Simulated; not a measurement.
# Charge states of O_i in Al₂O₃

An O interstitial, placed in a void with 5 neighbours (O_i) in Al₂O₃ (R3̄c), in a supercell of 80 atoms, by HSE06. Zero on the horizontal axis is the valence edge.

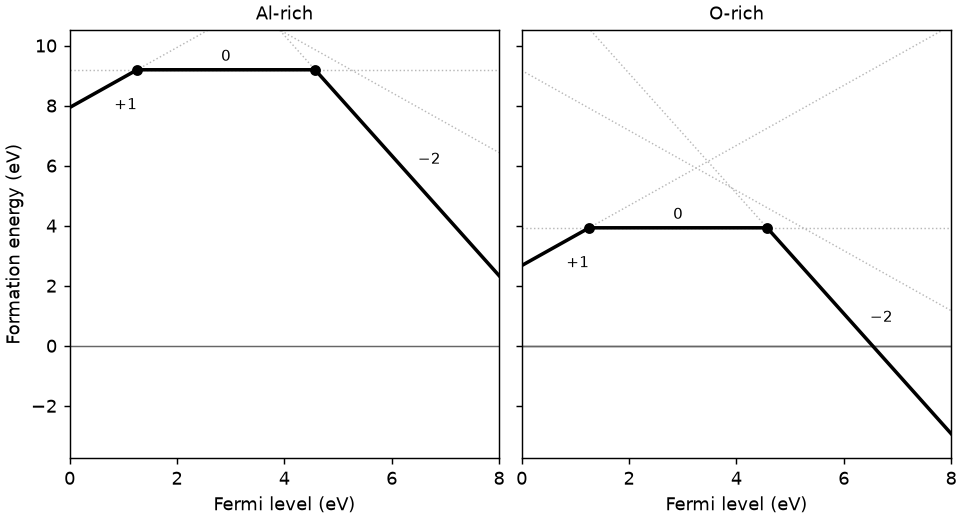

As the Fermi level rises through the gap, the lowest state goes +1 → 0 → −2. The transition levels are ε(+1/0) = 1.26 eV and ε(0/−2) = 4.57 eV above the valence edge. −1 is never the lowest state: the defect goes from 0 straight to −2, which is called negative-U behaviour. Going from Al-rich to O-rich conditions lowers all formation energies by 5.26 eV and leaves the transition levels where they are. Dotted lines continue the other charge states. Under O-rich conditions the energy falls below zero for some positions of the Fermi level, where the crystal would take up the defect by itself. Each limit is set by that element alone; where another compound of these elements is stable, the true range is narrower. Charge states from +1 to −2 were run. Only this site was run; in some charge states another one may be lower. The corrections for finite cell size reach 1.01 eV. The gap is 8.00 eV in HSE06; for gaps this wide it too falls short as a rule.

Unless a measurement is named, the values are calculated.

Measured cost of this study's runs, whether or not they are used above, all on 8 threads of Arm Neoverse V1, shared host:

| run | level | formula | atoms | charge | k-mesh | cutoff | runs | wall time |
| --- | --- | --- | --- | --- | --- | --- | --- | --- |
| relaxation of atoms, from a saved state | HSE06 | Al32O49 | 81 | -2 to 0 | 1×1×1 | 420 eV | 2 | 2.4 to 5.1 min each |
| relaxation of atoms, from a saved state | HSE06, spin-polarised | Al32O49 | 81 | -2 to +1 | 1×1×1 | 420 eV | 4 | 6.1 to 16 min each |
| relaxation of atoms | HSE06 | Al2O3 | 10 | 0 | 2×2×2 | 420 eV | 1 | 3.5 s |
| SCF, from a saved state | HSE06 | Al32O49 | 81 | -2 to 0 | 1×1×1 | 420 eV | 2 | 2.1 min each |
| SCF and fields at the nuclei, from a saved state | HSE06, spin-polarised | Al32O49 | 81 | -2 to +1 | 1×1×1 | 420 eV | 4 | 5.3 to 6.1 min each |
| SCF and bands | HSE06 | Al2O3 | 10 | 0 | 2×2×2 | 420 eV | 1 | 15 min |
| place-levels (post-processing) | HSE06 | Al32O49 | 81 | 0 | – | – | 1 | 0.43 s |

Each time is that of one step. Some steps read the files of earlier runs, which need not all be listed here.
